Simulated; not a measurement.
## BaMn2P2: which magnetic order is lowest

A self-consistent run ends on one state, which hangs on the start. Several orders of BaMn2P2 are therefore started and their energies compared.

Method: PBEsol; plane-wave spin-polarised DFT, collinear, PAW, self-consistent single point; PAW set soft_1.

The experiments to compare with:

For BaMn2P2, tetragonal ThCr2Si2-type (quoted from earlier work), “Nature of the Magnetic Order in BaMn2As2” (2009, arxiv:0907.4094) quotes earlier work: moment (ordered moment per Mn) 4.2 ± 0.1 μB [literature value cited for comparison; measurement temperature and sample form not stated …].

## 1. The starting structure

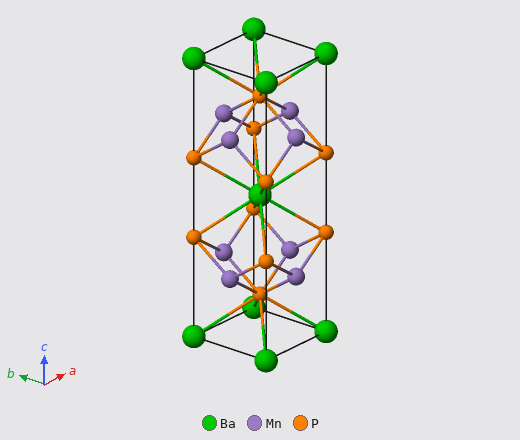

The starting structure, seen from a free direction (barium green, manganese light purple, phosphorus orange). This picture shows the conventional cell, with its axes. Some periodic images of atoms are drawn too.

As a file:

```cif
data_structure
_symmetry_space_group_name_H-M 'P 1'
_symmetry_Int_Tables_number 1
_cell_length_a 7.1271
_cell_length_b 7.1271
_cell_length_c 7.1271
_cell_angle_alpha 147.096
_cell_angle_beta 147.096
_cell_angle_gamma 47.222
_cell_volume 106.43
loop_
_atom_site_label
_atom_site_type_symbol
_atom_site_fract_x
_atom_site_fract_y
_atom_site_fract_z
_atom_site_occupancy
Ba1 Ba 0.00000 0.00000 0.00000 1
Mn2 Mn 0.75000 0.25000 0.50000 1
Mn3 Mn 0.25000 0.75000 0.50000 1
P4 P 0.35700 0.35700 0.00000 1
P5 P 0.64300 0.64300 0.00000 1
```

## 2. Order 1, typed as ferro ++

The first start has every moment pointing the same way.

input.yaml

```yaml
crystal:
  lattice:
    - [-2.0185, 2.0185, 6.5305]
    - [2.0185, -2.0185, 6.5305]
    - [2.0185, 2.0185, -6.5305]
  atoms:
    - { symbol: Ba, position: [0.0, 0.0, 0.0] }
    - { symbol: Mn, position: [0.75, 0.25, 0.5], spin: 3.5 }
    - { symbol: Mn, position: [0.25, 0.75, 0.5], spin: 3.5 }
    - { symbol: P, position: [0.357, 0.357, 0.0] }
    - { symbol: P, position: [0.643, 0.643, 0.0] }
magnetization:
  spin_polarized: true
kpoints:
  mp_grid: { grid: [14, 14, 14] }
hamiltonian:
  xc: pbesol
  pseudopotentials: { kind: paw, paw: { folder: soft_1 }, xc_functional: pbe }
scf:
  occupations: { method: fermi_dirac, width: 0.1 }
  lower_state_search: "off"
checkpoint:
  write: ground.run
  compress: false
  write_wavefunctions: false
  write_every: 100000
```

Started as:

```sh
dft run input.yaml --threads 4 --pin off --max-ram 8192MiB --backend cpu --events-out ev --progress --plain --runs-dir out
```

Numbers of over 12 decimals in the logs are rounded to 6 here.

What it wrote:

```text
basis.fft_grid_basis auto: the FFT boxes are laid along the combinations [[1, 0, 1], [0, 1, 1], [0, 0, 1]] of the cell's own vectors, 4.037, 4.037 and 7.127 Å long. The dense box has 27×27×48 points. Along the cell's own vectors, as sized, it would have 48×48×48, 3.16 times as many. Of the 16 symmetry operations that the crystal satisfies within crystal.symmetry.tolerance (time reversal apart; of a slab, those that k [...]
Engine: dft, x86_64-unknown-linux-gnu
Pseudopotentials: kind: paw
Pseudopotential: Ba, paw, valence charge 10, recommended cutoff 420 eV (normal), soft_1/Ba.paw
Pseudopotential: Mn, paw, valence charge 15, recommended cutoff 420 eV (normal), soft_1/Mn.paw
Pseudopotential: P, paw, valence charge 5, recommended cutoff 420 eV (normal), soft_1/P.paw
Functional definition: PBEsol
  exchange = pbesol_x
  correlation = pbesol_c
Crystal: 5 atoms, lattice volume = 106.430 Å³
Basis set: ecut = 420 eV, 2073 PW (Γ), FFT grids on a1+a3, a2+a3, a3
Bands: 35, of which v1, the nominal top of the filled ones, is band 25 counted from 1 (24 counted from 0)
Symmetry: 16 space group operations
Space group: I4/mmm (ITA 139), of the structure as read, at distance tolerance 4.7e-5 Å
Magnetic group: BNS 139.531 (UNI 1191), of the structure as read, at distance tolerance 4.7e-5 Å
k-points: 244 of 2744
Non-local potential: Ba, projectors of the file, l = 0: 3, l = 1: 2, l = 2: 2, l = 3: 2
Non-local potential: Mn, projectors of the file, l = 0: 3, l = 1: 2, l = 2: 3, l = 3: 1
Non-local potential: P, projectors of the file, l = 0: 2, l = 1: 2, l = 2: 1
PAW form: soft (Blöchl's): semilocal exchange-correlation on the pseudo side does not see the compensation charge
PAW frozen core: Ba, regenerated for the run's functional, and the local potential with it (the file was generated under x = pbe(κ = 0.804, μ = 0.219515), c = pbe(β = 0.066725))
PAW frozen core: Mn, regenerated for the run's functional, and the local potential with it (the file was generated under x = pbe(κ = 0.804, μ = 0.219515), c = pbe(β = 0.066725))
PAW frozen core: P, regenerated for the run's functional, and the local potential with it (the file was generated under x = pbe(κ = 0.804, μ = 0.219515), c = pbe(β = 0.066725))
PAW one-centre angular grid: Ba, 194 points (default); XC on 64 Gauss nodes
PAW one-centre angular grid: Mn, 590 points (default); XC on 64 Gauss nodes
PAW one-centre angular grid: P, 110 points (default); XC on 64 Gauss nodes
Initial density: superposition of atomic densities (chi_scale 0.1, normalization cell, long waves kept (reshape's long-wave potential 0.04 eV rms))
Starting moments: Σ|m| = 7 μB on 2 of 5 sites
Initial wavefunctions: pseudopotential atomic-orbital guess
Functional: x = pbesol(κ = 0.804, μ = 0.123457), c = pbesol(β = 0.046)
iter 1 solved again at ethr=3.07e-3 eV; its pass at ethr=3.10e-3 eV (dr2=1.53e0 eV) is discarded
SCF iter   1: F=—  HF=-15083.470912 eV  |F-HF|=—  |Δ(HF+E_count)|=         —  Δρ=1.92e-2 (↑1.92e-2 ↓1.37e-2)  dr2=1.71e0  dr2_m=1.06e-1  M=6.272 μB ∫|m|=6.725 μB  β_m=0.30  ethr=3.07e-3  ⟨swp⟩=1.0  Hψ=114386  notcnv=0
Mixer restart at iter 1: flushing history
preconditioner: auto → Kerker (q_TF=auto, 2.406 Å⁻¹)  [metal: Δε(μ)=0.003 eV  Ē_g=7.999 eV  σ=0.100 eV  W_gap=0.01  n_scr=32 (ndim 8)  ℏωp=20.4 eV  f_vac=0.000  D(μ)=5.58/eV (n_scr^D=50)]
spin=Collinear: Kerker preconditioning applied to the charge; magnetization (m = ρ↑ − ρ↓) channel mixes plain (no charge-response kernel on spin).
spin-set hold released at iteration 1 (the charge has settled, or the pull on large starting moments outlasts its swing): the magnetisation degrees of freedom join the quasi-Newton model from the next iteration; the mixer history was flushed
SCF iter   2: F=—  HF=-15083.359492 eV  |F-HF|=—  |Δ(HF+E_count)|=   1.11e-1  Δρ=1.51e-2 (↑1.05e-2 ↓1.51e-2)  dr2=6.34e-1  dr2_m=5.63e-2  M=6.174 μB ∫|m|=6.669 μB  β_m=0.45  ethr=3.07e-3  ⟨swp⟩=2.2  Hψ=21240  notcnv=0
SCF iter   3: F=—  HF=-15083.317013 eV  |F-HF|=—  |Δ(HF+E_count)|=   4.25e-2  Δρ=1.12e-2 (↑1.12e-2 ↓8.09e-3)  dr2=3.42e-1  dr2_m=5.78e-2  M=6.040 μB ∫|m|=6.572 μB  β_m=0.40  ethr=1.27e-3  ⟨swp⟩=3.2  Hψ=28290  notcnv=0  defer=164
SCF iter   4: F=—  HF=-15083.284331 eV  |F-HF|=—  |Δ(HF+E_count)|=   3.27e-2  Δρ=6.35e-3 (↑4.94e-3 ↓6.35e-3)  dr2=3.88e-2  dr2_m=2.64e-2  M=5.816 μB ∫|m|=6.413 μB  β_m=0.74  ethr=6.85e-4  ⟨swp⟩=3.3  Hψ=25678  notcnv=0  defer=210
SCF iter   5: F=—  HF=-15083.300807 eV  |F-HF|=—  |Δ(HF+E_count)|=   1.65e-2  Δρ=7.85e-3 (↑7.85e-3 ↓1.44e-3)  dr2=4.59e-2  dr2_m=1.89e-2  M=5.411 μB ∫|m|=6.049 μB  β_m=0.68  ethr=7.77e-5  ⟨swp⟩=2.2  Hψ=30265  notcnv=0  defer=202
SCF iter   6: F=—  HF=-15083.308368 eV  |F-HF|=—  |Δ(HF+E_count)|=   7.56e-3  Δρ=3.50e-3 (↑8.59e-4 ↓3.50e-3)  dr2=2.27e-2  dr2_m=2.98e-3  M=5.051 μB ∫|m|=5.707 μB  β_m=0.95  ethr=7.77e-5  ⟨swp⟩=2.2  Hψ=30357  notcnv=0  defer=196
SCF iter   7: F=—  HF=-15083.312195 eV  |F-HF|=—  |Δ(HF+E_count)|=   3.83e-3  Δρ=1.75e-3 (↑7.11e-4 ↓1.75e-3)  dr2=9.08e-3  dr2_m=5.43e-4  M=4.810 μB ∫|m|=5.470 μB  β_m=0.95  ethr=4.54e-5  ⟨swp⟩=2.3  Hψ=22985  notcnv=0  defer=179
SCF iter   8: F=—  HF=-15083.312400 eV  |F-HF|=—  |Δ(HF+E_count)|=   2.04e-4  Δρ=7.07e-4 (↑7.07e-4 ↓2.76e-4)  dr2=9.53e-4  dr2_m=1.14e-4  M=4.654 μB ∫|m|=5.308 μB  β_m=0.98  ethr=1.82e-5  ⟨swp⟩=2.1  Hψ=22053  notcnv=0  defer=179
SCF iter   9: F=—  HF=-15083.312368 eV  |F-HF|=—  |Δ(HF+E_count)|=   3.14e-5  Δρ=2.20e-4 (↑2.20e-4 ↓1.86e-4)  dr2=9.84e-5  dr2_m=3.04e-5  M=4.626 μB ∫|m|=5.280 μB  β_m=0.99  ethr=1.91e-6  ⟨swp⟩=2.3  Hψ=23859  notcnv=0  defer=179
SCF iter  10: F=—  HF=-15083.312371 eV  |F-HF|=—  |Δ(HF+E_count)|=   2.66e-6  Δρ=1.72e-4 (↑1.72e-4 ↓4.48e-5)  dr2=4.30e-5  dr2_m=7.22e-6  M=4.589 μB ∫|m|=5.242 μB  β_m=0.92  ethr=1.97e-7  ⟨swp⟩=2.5  Hψ=29876  notcnv=0  defer=179
SCF iter  11: F=—  HF=-15083.312372 eV  |F-HF|=—  |Δ(HF+E_count)|=   1.53e-6  Δρ=2.32e-5 (↑2.32e-5 ↓1.54e-5)  dr2=2.23e-6  dr2_m=2.15e-7  M=4.599 μB ∫|m|=5.252 μB  β_m=0.96  ethr=8.60e-8  ⟨swp⟩=2.0  Hψ=21745  notcnv=0  defer=180
SCF iter  12: F=—  HF=-15083.312372 eV  |F-HF|=—  |Δ(HF+E_count)|=   9.35e-8  Δρ=6.91e-6 (↑6.17e-6 ↓6.91e-6)  dr2=2.97e-7  dr2_m=4.65e-9  M=4.602 μB ∫|m|=5.255 μB  β_m=0.98  ethr=4.46e-9  ⟨swp⟩=2.2  Hψ=23642  notcnv=0  defer=180
iter 13 met the thresholds in force, and the SCF goes on: an eigenvalue changes by 0.61 meV, over its tolerance of 0.50 meV (output.eigenvalues, Limitations)
SCF iter  13: F=-15083.312372 eV  HF=-15083.312372 eV  |F-HF|=2.02e-8  |Δ(HF+E_count)|=   1.14e-8  Δρ=3.71e-6 (↑3.71e-6 ↓1.30e-6)  dr2=1.91e-8  dr2_m=2.18e-9  M=4.601 μB ∫|m|=5.254 μB  β_m=0.90  ethr=2.00e-10  ⟨swp⟩=2.8  Hψ=33609  notcnv=0
SCF iter  14: F=-15083.312372 eV  HF=-15083.312372 eV  |F-HF|=3.74e-9  |Δ(HF+E_count)|=   2.05e-9  Δρ=1.16e-6 (↑6.87e-7 ↓1.16e-6)  dr2=4.25e-9  dr2_m=8.37e-11  M=4.601 μB ∫|m|=5.254 μB  ethr=3.82e-11  ⟨swp⟩=1.0  Hψ=47936  notcnv=0
SCF 1 converged in 14 iterations: F = -15083.312372 eV  dr2 = 4.25e-9
  greatest PAW one-centre occupation: 1.000 electrons in one spin orbital (limit 2), on the Mn atom at site 2 (counted from 0), in its partial waves of l = 0
SCF converged after 14 iterations
an eigenvalue changed by more than its tolerance at an iteration that met the thresholds in force, so the SCF went on 1 time: the last check found none over its tolerance
Magnetization: 4.6010 μB (27.3005 up, 22.6995 down)
Absolute magnetization: 5.2555 μB (∫|ρ↑−ρ↓|, with the PAW one-centre terms)
Spin contamination: 0.2233 ħ² per cell (⟨S²⟩ above its minimum at these occupations)
Per-site moments (μB) at R_I (Å): [(-0.00699492, 1.407168), (2.280975, 1.012721), (2.280975, 1.012721), (-0.100933, 1.012721), (-0.100933, 1.012721)]
Free energy (F): -15083.312372 eV
Harris-Foulkes:  -15083.312372 eV  (|F-HF|=3.74e-9)
Internal energy: -15083.147241 eV  (E = F + TS)
E sigma→0 (E₀):  -15083.229807 eV
Entropy (-TS):   -0.165131 eV (-33.026 meV/atom)
Fermi energy:    10.101642 eV
--- Per-component energies (eV) ---
  E_band       = -612.600013
  E_kinetic    = 925.537024
  E_local      = -6933.444594  (includes V_loc(G=0)·N_el)
  E_nonlocal   = 1078.773839
  E_hartree    = 2799.262937
  E_xc         = -554.456848
  E_vxc        = -524.532590  (∫ρ·V_xc dr)
  E_paw        = -8792.603484  (= ΣΔE_a)
  E_vpaw       = -757.453246  (= ΣTr[D̂ρ^β])
  E_aug_tail   = 0.000189  (compensation charges beyond the density's cutoff)
  E_ewald      = -3606.799236
  E_core_change = 0.582931  (= ΣΔE_core)
  E_smearing   = -0.165131  (= −TS)
  E_closure    = 0.000000  (closes the sum)
  Σ components = -15083.312372   (vs F -15083.312372, Δ=0.00e0)
```

The job ended after 25 s (4 threads of Intel Xeon Platinum 8488C (Sapphire Rapids), shared host; peak memory 1.3 GiB; 93 s of CPU time).

Site moment by atom:

| atom | site moment (μB) |
| --- | --- |
| Ba1 | -0.01 |
| Mn2 | 2.28 |
| Mn3 | 2.28 |
| P4 | -0.10 |
| P5 | -0.10 |

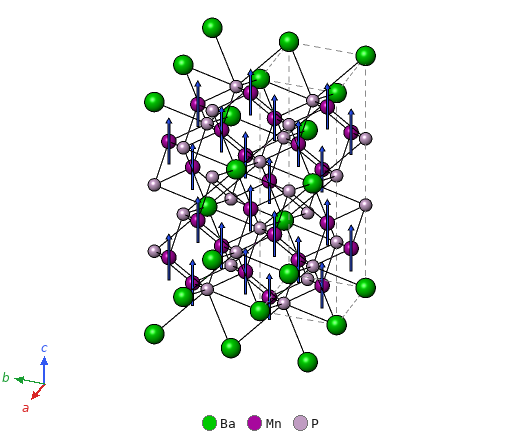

Site moment as arrows, the longest 2.28 μB. Up and down stand for the sign. Arrows give size and sign along the axis of quantisation, drawn up and down the page. 2×2×1 conventional cells are drawn. Some periodic images of atoms are drawn too.

The run ends ferromagnetic, with moments up to 2.28 μB.

## 3. Start 2: antiferro +−

Opposed moments come next; the k mesh has the same density, so that energies compare.

input.yaml: that of step 2 with these lines changed.

```diff
@@ -8,3 +8,3 @@
     - { symbol: Mn, position: [0.75, 0.25, 0.5], spin: 3.5 }
-    - { symbol: Mn, position: [0.25, 0.75, 0.5], spin: 3.5 }
+    - { symbol: Mn, position: [0.25, 0.75, 0.5], spin: -3.5 }
     - { symbol: P, position: [0.357, 0.357, 0.0] }
```

What it wrote:

```text
[...]
Crystal: 5 atoms, lattice volume = 106.430 Å³
Basis set: ecut = 420 eV, 2073 PW (Γ), FFT grids on a1+a3, a2+a3, a3
Bands: 35, of which v1, the nominal top of the filled ones, is band 25 counted from 1 (24 counted from 0)
Symmetry: 8 space group operations
[...]
k-points: 244 of 2744 (time reversal used)
[...]
Starting moments: Σ|m| = 7 μB on 2 of 5 sites
Starting magnetic order: antiferromagnet; an inversion exchanges its spin sublattices: spin-degenerate at every k-point
[...]
SCF iter  13: F=-15083.925247 eV  HF=-15083.925247 eV  |F-HF|=8.99e-9  |Δ(HF+E_count)|=   6.74e-9  Δρ=1.60e-6 (↑1.35e-6 ↓1.60e-6)  dr2=1.05e-8  dr2_m=3.76e-11  M=-0.000 μB ∫|m|=7.367 μB  ethr=1.88e-10  ⟨swp⟩=1.0  Hψ=37576  notcnv=0
SCF 1 converged in 13 iterations: F = -15083.925247 eV  dr2 = 1.05e-8
[...]
SCF converged after 13 iterations
[...]
Magnetization: -0.0000 μB (25.0000 up, 25.0000 down)
Absolute magnetization: 7.3677 μB (∫|ρ↑−ρ↓|, with the PAW one-centre terms)
[...]
Per-site moments (μB) at R_I (Å): [(6.901533231256696e-8, 1.407168), (3.227562, 1.012721), (-3.227566, 1.012721), (2.064611584641968e-6, 1.012721), (2.0646115844461032e-6, 1.012721)]
Free energy (F): -15083.925247 eV
[...]
Internal energy: -15083.887181 eV  (E = F + TS)
E sigma→0 (E₀):  -15083.906214 eV
Entropy (-TS):   -0.038067 eV (-7.613 meV/atom)
Fermi energy:    10.236697 eV
[...]
```

Elapsed: 34 s, on 4 threads; peak memory 1.5 GiB; 2.2 min of CPU time.

Site moment by atom:

| atom | site moment (μB) |
| --- | --- |
| Ba1 | 0.00 |
| Mn2 | 3.23 |
| Mn3 | -3.23 |
| P4 | 0.00 |
| P5 | 0.00 |

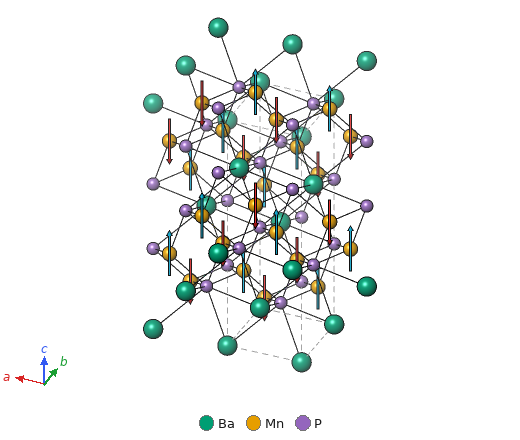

Site moment as arrows, the longest 3.23 μB. Up and down stand for the sign. Arrows give size and sign along the axis of quantisation, drawn up and down the page. The two directions have two colours. 2×2×1 conventional cells are drawn. Some periodic images of atoms are drawn too.

The run ends antiferromagnetic, with moments up to 3.23 μB, 123 meV an atom below the first run in free energy.

(Part 1 of 2 ends here.)

[Logs and program files are shortened in this print: banners, set-up blocks, solver, clock and traceback lines can be left out without a mark of their own.]

[Logs are printed without paths, hosts, clocks, repeated set-up lines and the standing remarks that a program may print on its own settings, such as how far it seeks lower states.]

[Hosts, paths, dates, database ids (printed as entryN), source tags and the programs' standing remarks are cut or masked in the printed files.]

[Where a cell is said to come from a database of computed structures, the database is the Materials Project.]
